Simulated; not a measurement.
**Band-structure calculation of BI3**

System: BI3 (P6₃/m, 8 atoms in the cell).
Method: DFT r2SCAN, scalar-relativistic, plane waves, PAW, no spin polarisation.

The structure derives from an entry of the Crystallography Open Database. Figures and captions count atoms from 1; the log counts them from 0 in places.

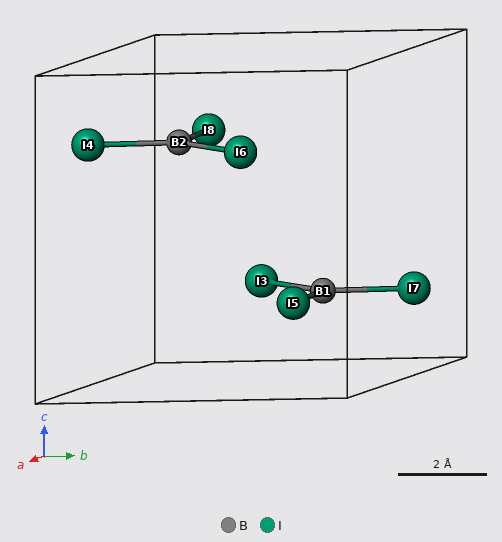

*The input geometry (ball-and-stick view of the cell of the calculation, seen slightly off an axis; atoms are numbered from 1 in the order of the input).*

Near neighbours in the crystal (not all of them lie inside the picture): B has 3 I at 2.12 Å; I has 1 B at 2.12 Å.

## Summary

```json
{"quantity": "outcome", "value": "converged"}
{"quantity": "space group (tolerance 0.01 Å)", "value": "P6₃/m (176)"}
{"quantity": "electrons treated", "value": "108"}
{"quantity": "free energy", "value": "−45482.0647 eV"}
{"quantity": "Fermi energy", "value": "3.700 eV"}
{"quantity": "gap on the k-point mesh", "value": "3.02 eV"}
{"quantity": "gap on the band path", "value": "3.02 eV"}
{"quantity": "pressure", "value": "0.01 GPa"}
{"quantity": "largest force (length of the vector)", "value": "0.002 eV/Å"}
{"quantity": "hardware", "value": "8 threads of an x86-64 CPU, shared host"}
{"quantity": "wall time", "value": "47 s (CPU time 5.6 min)"}
{"quantity": "peak memory", "value": "3.4 GiB"}
```

## Remarks

Spin-orbit coupling is left out, which matters for I.

## The input
```yaml
crystal:
  lattice:
    - [7.1958609728, 0.0, 0.0]
    - [-3.5979304864, 6.2317984045, 0.0]
    - [0.0, 0.0, 7.5660540644]
  atoms:
    - { symbol: B, position: [0.3333333333, 0.6666666667, 0.25] }
    - { symbol: B, position: [0.6666666667, 0.3333333333, 0.75] }
    - { symbol: I, position: [0.0500921028, 0.3613238511, 0.25] }
    - { symbol: I, position: [0.6887682517, 0.0500921028, 0.75] }
    - { symbol: I, position: [0.6386761489, 0.6887682517, 0.25] }
    - { symbol: I, position: [0.9499078972, 0.6386761489, 0.75] }
    - { symbol: I, position: [0.3112317483, 0.9499078972, 0.25] }
    - { symbol: I, position: [0.3613238511, 0.3112317483, 0.75] }
basis:
  ecutwfc: 500
kpoints:
  mp_grid: { grid: [6, 6, 4] }
  band_path:
    path:
      - [[0.0, 0.0, 0.0], [0.5, 0.0, 0.0], [0.33333333, 0.33333333, 0.0], [0.0, 0.0, 0.0], [0.0, 0.0, 0.5], [0.5, 0.0, 0.5], [0.33333333, 0.33333333, 0.5], [0.0, 0.0, 0.5]]
      - [[0.5, 0.0, 0.5], [0.5, 0.0, 0.0]]
      - [[0.33333333, 0.33333333, 0.5], [0.33333333, 0.33333333, 0.0]]
    npoints: 14
hamiltonian:
  xc: r2scan
scf:
  occupations: { method: gaussian, width: 0.02 }
  n_extra_bands: 20
output:
  forces: true
  stress: true
  eigenvalues: true
  populations: true
  dos: { projected: true, de: 0.02, nscf_kmesh: { grid: [9, 9, 6] } }
  bader: true
  write_density: true
  write_potential: true
  elf: true
  volumetric_format: npy
```

Launched with:
```bash
dft run input.yaml --threads 8 --pin off --max-ram 22528MiB --backend cpu --events-out ev --progress --plain --runs-dir out
```

## The program's output
```
scf.n_extra_bands = 20 over 54 filled bands (N_el = 108.0): the run solves 74 bands
Engine: dft, x86_64-unknown-linux-gnu
Pseudopotentials: kind: paw
Pseudopotential: B, paw, valence charge 3, recommended cutoff 500 eV (meta_gga), B.paw
Pseudopotential: I, paw, valence charge 17, recommended cutoff 500 eV (meta_gga), I.paw
Functional definition: r2SCAN
  parameter k0 = 0.174
  parameter k1 = 0.065
  parameter a1 = 4.9479
  exchange = r2scan_x(k0 = k0, k1 = k1, a1 = a1)
  correlation = r2scan_c
Crystal: 8 atoms, lattice volume = 339.286 Å³
Basis set: ecut = 500 eV, 8625 PW (Γ), exchange–correlation on 216×216×240 points (64 copies of the dense FFT grid, shifted against one another)
Bands: 74, of which v1, the nominal top of the filled ones, is band 54 counted from 1 (53 counted from 0)
Symmetry: 12 space group operations
Space group: P63/m (ITA 176), of the structure as read, at distance tolerance 7.0e-5 Å
k-points: 24 of 144
Non-local potential: B, projectors of the file, l = 0: 2, l = 1: 2, l = 2: 1
Non-local potential: I, projectors of the file, l = 0: 2, l = 1: 2, l = 2: 2, l = 3: 2
PAW form: soft (Blöchl's): semilocal exchange-correlation on the pseudo side does not see the compensation charge
PAW frozen core: B, regenerated for the run's functional (the file was generated under x = pbe(κ = 0.804, μ = 0.2195149727645171), c = pbe(β = 0.06672455060314922))
PAW frozen core: I, regenerated for the run's functional (the file was generated under x = pbe(κ = 0.804, μ = 0.2195149727645171), c = pbe(β = 0.06672455060314922))
PAW one-centre angular grid: B, 302 points (default); XC on 160 Gauss nodes
PAW one-centre angular grid: I, 590 points (default); XC on 160 Gauss nodes
Initial density: superposition of atomic densities (neutral atoms: chi_scale 0, normalization atom), corrected by the library's trained network
Initial wavefunctions: pseudopotential atomic-orbital guess
Functional: x = r2scan, c = r2scan; τ floored in thin density (d = 2e-4 eV/Å³)
SCF iter   1: F=—  HF=-45482.037969 eV  |F-HF|=—  |Δ(HF+E_count)|=         —  Δρ=4.06e-3  dr2=1.36e-1  dr2_τ=1.09e-1  ethr=1.77e-3  ⟨swp⟩=8.0  Hψ=8667  notcnv=0  defer=96
preconditioner: auto → Resta (q_TF=auto, 2.254 Å⁻¹)  ε∞=2.4  [insulator: Δε(μ)=3.104 eV  Ē_g=11.809 eV  σ=0.020 eV  W_gap=1.00  n_scr=70 (ndim 8)  ℏωp=14.0 eV  f_vac=0.177  D(μ)=0.00/eV (n_scr^D=0)  ε∞_Penn≈2.4]
SCF iter   2: F=—  HF=-45482.068465 eV  |F-HF|=—  |Δ(HF+E_count)|=   3.05e-2  Δρ=1.48e-3  dr2=8.37e-3  dr2_τ=1.14e-3  ethr=1.26e-4  ⟨swp⟩=3.0  Hψ=2701  notcnv=0  defer=378
SCF iter   3: F=—  HF=-45482.065651 eV  |F-HF|=—  |Δ(HF+E_count)|=   2.81e-3  Δρ=6.80e-4  dr2=1.43e-3  dr2_τ=2.92e-5  ethr=7.75e-6  ⟨swp⟩=2.0  Hψ=2796  notcnv=0  defer=378
SCF iter   4: F=—  HF=-45482.064571 eV  |F-HF|=—  |Δ(HF+E_count)|=   1.08e-3  Δρ=1.60e-4  dr2=7.33e-5  dr2_τ=1.74e-6  ethr=1.32e-6  ⟨swp⟩=3.0  Hψ=2703  notcnv=0  defer=378
SCF iter   5: F=—  HF=-45482.064674 eV  |F-HF|=—  |Δ(HF+E_count)|=   1.03e-4  Δρ=2.66e-5  dr2=3.12e-6  dr2_τ=8.89e-8  ethr=6.79e-8  ⟨swp⟩=2.0  Hψ=1974  notcnv=0  defer=378
SCF iter   6: F=—  HF=-45482.064677 eV  |F-HF|=—  |Δ(HF+E_count)|=   2.68e-6  Δρ=1.08e-5  dr2=4.75e-7  dr2_τ=1.19e-8  ethr=2.89e-9  ⟨swp⟩=2.0  Hψ=2694  notcnv=0  defer=378
SCF iter   7: F=-45482.064677 eV  HF=-45482.064677 eV  |F-HF|=1.16e-8  |Δ(HF+E_count)|=   2.12e-7  Δρ=2.67e-6  dr2=3.22e-8  dr2_τ=1.37e-9  ethr=9.26e-11  ⟨swp⟩=19.9  Hψ=16664  notcnv=0
SCF 1 converged in 7 iterations: F = -45482.064677 eV  dr2 = 3.22e-8
  greatest PAW one-centre occupation: 0.999 electrons in one spin orbital (limit 2), on the I atom at site 6 (counted from 0), in its partial waves of l = 2
NSCF: frozen V_eff on 129 k-points
NSCF: frozen V_eff on 60 k-points
SCF converged after 7 iterations
Free energy (F): -45482.064677 eV
Harris-Foulkes:  -45482.064677 eV  (|F-HF|=1.16e-8)
Internal energy: -45482.064677 eV  (E = F + TS)
E sigma→0 (E₀):  -45482.064677 eV
Fermi energy:    3.699572 eV
--- Per-component energies (eV) ---
  E_band       = -2678.325016
  E_kinetic    = 1213.921937
  E_local      = -13787.833101  (includes V_loc(G=0)·N_el)
  E_nonlocal   = -519.733891
  E_hartree    = 6920.945534
  E_xc         = -779.957591
  E_vxc        = -910.265914  (∫ρ·V_xc dr)
  E_paw        = -29191.969626  (= ΣΔE_a)
  E_vpaw       = -2570.191155  (= ΣTr[D̂ρ^β])
  E_aug_tail   = -0.000182  (compensation charges beyond the density's cutoff)
  E_vtau       = 53.885726  (kinetic-family band-sum trace: ∫τ·v_τ [+ j·A + Jᵃ·Aᵃ] dr)
  E_ewald      = -9337.839189
  E_core_change = 0.401434  (= ΣΔE_core)
  E_smearing   = -0.000000  (= −TS)
  E_closure    = -0.000000  (closes the sum)
  Σ components = -45482.064677   (vs F -45482.064677, Δ=0.00e0)
--- Forces (eV/Å), atoms counted from 1 ---
  atom   1  B      0.00000000     0.00000000     0.00000000
  atom   2  B      0.00000000    -0.00000000     0.00000000
  atom   3  I     -0.00072839    -0.00178312     0.00000000
  atom   4  I      0.00118003    -0.00152237     0.00000000
  atom   5  I      0.00190842     0.00026075     0.00000000
  atom   6  I      0.00072839     0.00178312     0.00000000
  atom   7  I     -0.00118003     0.00152237     0.00000000
  atom   8  I     -0.00190842    -0.00026075     0.00000000
  max |Σ_I F_I| component: 4.12e-18 eV/Å
--- Stress (GPa, compression-positive) ---
        0.017399      -0.000002       0.000000
        0.000002       0.017399       0.000000
        0.000000       0.000000       0.001925
  P = ⅓ Tr σ = 0.0122 GPa (0.122 kbar)
--- Band table (eV; the first three rows and the last of 24) ---
  k-point 0: bands = ["-42.8030", "-42.8030", "-42.7999", "-42.7999", "-42.7999", "-42.7999", "-42.7440", "-42.7439", "-42.7429", "-42.7429", "-42.7429", "-42.7429", "-42.6908", "-42.6908", "-42.6908", "-42.6908", "-42.6879", "-42.6878", "-42.5421", "-42.5421", "-42.5420", "-42.5420", "-42.5418", "-42.5417", "-42.5384", "-42.5384", "-42.5380", "-42.5380", "-42.5380", "-42.5380", "-11.0541", "-10.8531", "-9.7079", "-9.7079", "-9.6946", "-9.6946", "-3.9425", "-3.9339", "-1.3341", "-1.3341", "-1.2408", "-1.2408", "-0.8524", "0.6061", "1.2934", "1.3200", "1.3200", "1.3636", "1.3636", "1.5105", "1.6350", "1.6350", "1.8370", "1.8370", "5.2090", "5.3417", "6.8423", "7.0265", "8.1177", "8.1177", "8.3691", "8.3691", "8.4170", "9.4704", "10.3809", "10.9785", "10.9785", "10.9963", "10.9963", "11.3972", "11.6752", "11.6752", "11.7546", "11.9045"]
  k-point 1: bands = ["-42.8030", "-42.8030", "-42.7999", "-42.7999", "-42.7999", "-42.7999", "-42.7440", "-42.7439", "-42.7429", "-42.7429", "-42.7429", "-42.7429", "-42.6908", "-42.6908", "-42.6908", "-42.6908", "-42.6879", "-42.6878", "-42.5421", "-42.5421", "-42.5420", "-42.5420", "-42.5418", "-42.5417", "-42.5384", "-42.5384", "-42.5380", "-42.5380", "-42.5380", "-42.5380", "-11.0258", "-10.8837", "-9.7057", "-9.7057", "-9.6963", "-9.6963", "-3.9442", "-3.9389", "-1.3368", "-1.3368", "-1.2718", "-1.2718", "-0.6583", "0.3571", "1.3120", "1.3120", "1.3278", "1.3278", "1.3345", "1.4707", "1.7440", "1.7440", "1.8714", "1.8714", "5.2267", "5.2630", "6.9383", "7.0200", "8.1952", "8.1952", "8.3805", "8.3805", "8.8679", "9.6141", "10.2016", "10.2016", "10.2629", "10.2629", "10.4547", "10.8513", "11.4036", "11.5956", "12.2967", "12.2967"]
  k-point 2: bands = ["-42.8030", "-42.8030", "-42.7999", "-42.7999", "-42.7999", "-42.7999", "-42.7440", "-42.7440", "-42.7429", "-42.7429", "-42.7429", "-42.7429", "-42.6908", "-42.6908", "-42.6908", "-42.6908", "-42.6878", "-42.6878", "-42.5420", "-42.5420", "-42.5420", "-42.5420", "-42.5418", "-42.5418", "-42.5384", "-42.5384", "-42.5380", "-42.5380", "-42.5380", "-42.5380", "-10.9559", "-10.9559", "-9.7008", "-9.7008", "-9.7008", "-9.7008", "-3.9447", "-3.9447", "-1.3208", "-1.3208", "-1.3208", "-1.3208", "-0.1722", "-0.1722", "1.3056", "1.3056", "1.3056", "1.3056", "1.3966", "1.3966", "1.8722", "1.8722", "1.8722", "1.8722", "5.2290", "5.2290", "7.0072", "7.0072", "8.3519", "8.3519", "8.3519", "8.3519", "9.7595", "9.7595", "9.7595", "9.7595", "9.8509", "9.8509", "10.1878", "10.1878", "11.1085", "11.1085", "12.5448", "12.5448"]
  k-point 23: bands = ["-42.8032", "-42.8032", "-42.7999", "-42.7999", "-42.7998", "-42.7998", "-42.7440", "-42.7440", "-42.7429", "-42.7429", "-42.7429", "-42.7429", "-42.6910", "-42.6910", "-42.6909", "-42.6909", "-42.6877", "-42.6877", "-42.5421", "-42.5421", "-42.5420", "-42.5420", "-42.5417", "-42.5417", "-42.5384", "-42.5384", "-42.5380", "-42.5380", "-42.5380", "-42.5380", "-10.8639", "-10.8639", "-9.8114", "-9.8114", "-9.7536", "-9.7536", "-3.6977", "-3.6977", "-1.2915", "-1.2915", "-1.1451", "-1.1451", "-0.0798", "-0.0798", "0.8143", "0.8143", "1.1684", "1.1684", "1.2509", "1.2509", "1.5205", "1.5205", "2.1785", "2.1785", "5.4822", "5.4822", "6.5216", "6.5216", "8.4667", "8.4667", "8.6812", "8.6812", "9.1090", "9.1090", "9.6322", "9.6322", "10.9836", "10.9836", "11.4033", "11.4033", "11.8606", "11.8606", "12.1966", "12.1966"]
--- Löwdin populations: 8 sites ---
  site symbol       q [e]
     0      B      3.2855
     1      B      3.2855
     2      I     16.8478
     3      I     16.8478
     4      I     16.8478
     5      I     16.8478
     6      I     16.8478
     7      I     16.8478
  spilling = 0.003168 (of n_electrons = 108.000000)
--- Bader charges: 8 sites ---
  site symbol  charge [e]  shift [e]
     0      B      0.5606     0.0068
     1      B      0.5606     0.0068
     2      I     -0.1869     0.0023
     3      I     -0.1869     0.0023
     4      I     -0.1869     0.0023
     5      I     -0.1869     0.0023
     6      I     -0.1869     0.0023
     7      I     -0.1869     0.0023
  estimated error of the sums over rays = 2.9e-4 e
```

## File bader_charges.tsv
```
# site	symbol	x_ang	y_ang	z_ang	partial_charge_e	electrons	volume_ang3	relative_density_drop	shared_charge_e	partial_wave_shift_e
# quadrature_error_electrons = 2.9e-4
0	B	0.0000	4.1545	1.8915	0.56063	4.43937	11.01	-	0.56063	0.00679
1	B	3.5979	2.0773	5.6745	0.56063	4.43937	11.00	-	0.56063	0.00679
2	I	-0.9396	2.2517	1.8915	-0.18687	53.18687	52.10	-	-0.18687	0.00227
3	I	4.7761	0.3122	5.6745	-0.18687	53.18687	52.10	-	-0.18687	0.00226
4	I	2.1177	4.2923	1.8915	-0.18689	53.18689	52.10	-	-0.18689	0.00227
5	I	4.5375	3.9801	5.6745	-0.18688	53.18688	52.10	-	-0.18688	0.00227
6	I	-1.1781	5.9196	1.8915	-0.18686	53.18686	52.10	-	-0.18686	0.00226
7	I	1.4802	1.9395	5.6745	-0.18689	53.18689	52.10	-	-0.18689	0.00227
```

## File populations.tsv
```
# site	symbol	l	j	q
# orbitals = lowdin
# n_electrons = 108.000000
# spilling = 0.003168
0	B	0_2S	-	0.994849
0	B	1_2P	-	2.290607
1	B	0_2S	-	0.994849
1	B	1_2P	-	2.290607
2	I	0_5S	-	1.868998
2	I	1_5P	-	4.981162
2	I	2_4D	-	9.997663
3	I	0_5S	-	1.868998
3	I	1_5P	-	4.981162
3	I	2_4D	-	9.997663
4	I	0_5S	-	1.868998
4	I	1_5P	-	4.981162
4	I	2_4D	-	9.997663
5	I	0_5S	-	1.868998
5	I	1_5P	-	4.981162
5	I	2_4D	-	9.997663
6	I	0_5S	-	1.868998
6	I	1_5P	-	4.981162
6	I	2_4D	-	9.997663
7	I	0_5S	-	1.868998
7	I	1_5P	-	4.981162
7	I	2_4D	-	9.997663
```

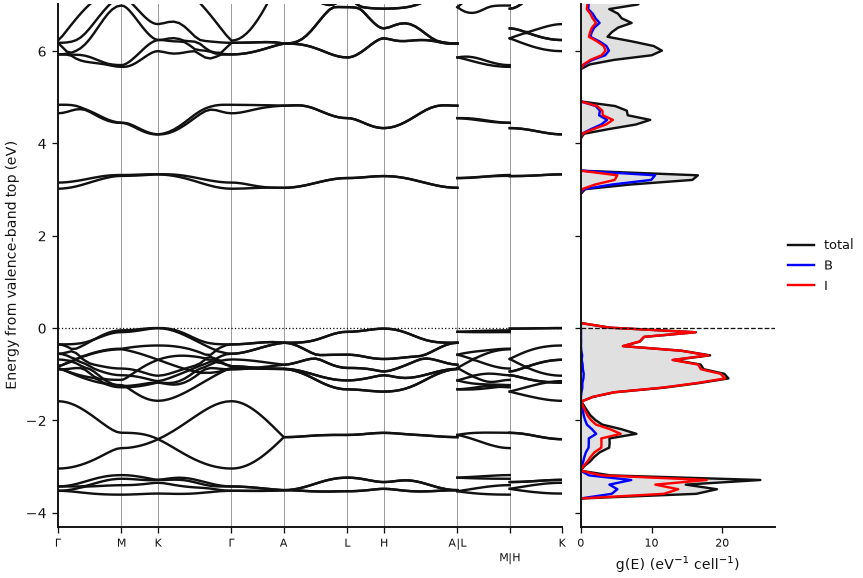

*Band structure along Γ–M–K–Γ–A–L–H–A|L–M|H–K and density of states (projected on Löwdin-orthogonalised atomic shells), with energies from the valence-band top.*

There is a gap of 3.02 eV on this path, indirect, from K to Γ.

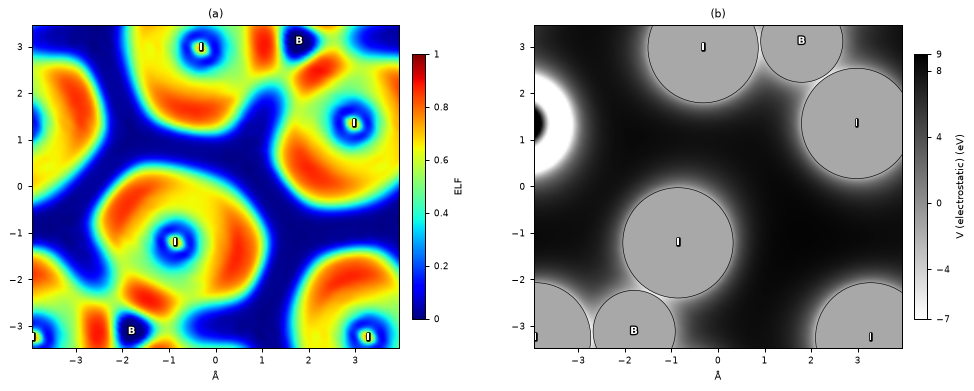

*(a) electron localisation function; (b) electrostatic potential (local pseudopotential plus Hartree) felt by an electron on the (001) plane of the conventional cell. Grey discs, where drawn, cover atomic cores.*

Atoms in the plane: B and I. B–I (2.12 Å): the ELF peaks at about 0.90 between the atoms, which marks a shared electron pair. Outside the cores the potential energy rises away from the atoms and is highest about 2.5 Å from the nearest atoms; outside the discs it spans about 15 eV, and its zero is arbitrary. In a PAW calculation such maps are meaningful between the atoms, not at the nuclei.

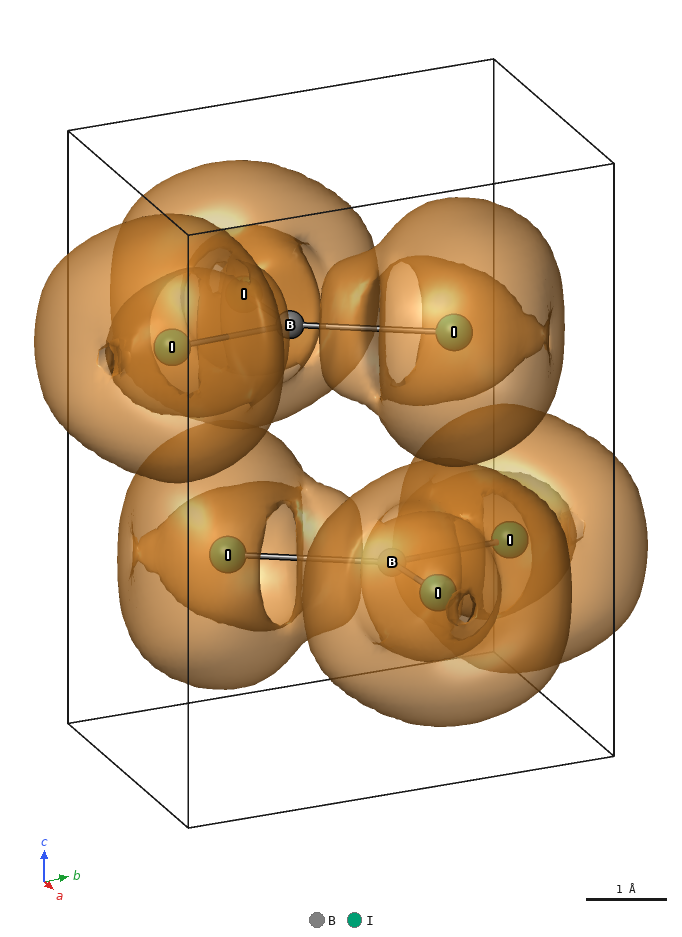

*Isosurface of the electron localisation function at 0.65 (orange), seen slightly off an axis. Core shells and regions of very low density are left out. Sticks mark near contacts. The outline is the cell set on symmetry axes.*

Along the contacts the grid gives the following. B–I (2.12 Å): the ELF peaks at about 0.90 between the atoms, which marks a covalent bond.

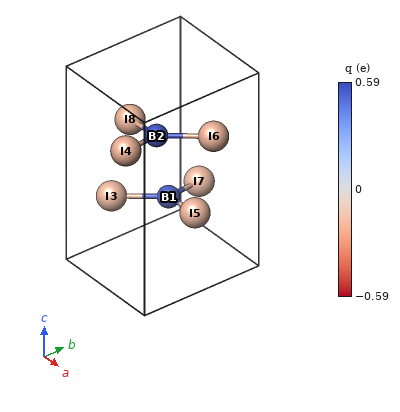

*Bader charges, as the colour of each atom (ball-and-stick view of the cell of the calculation, seen slightly off an axis; atoms are numbered from 1 in the order of the input).*

By element: B +0.56 and I −0.19 e.
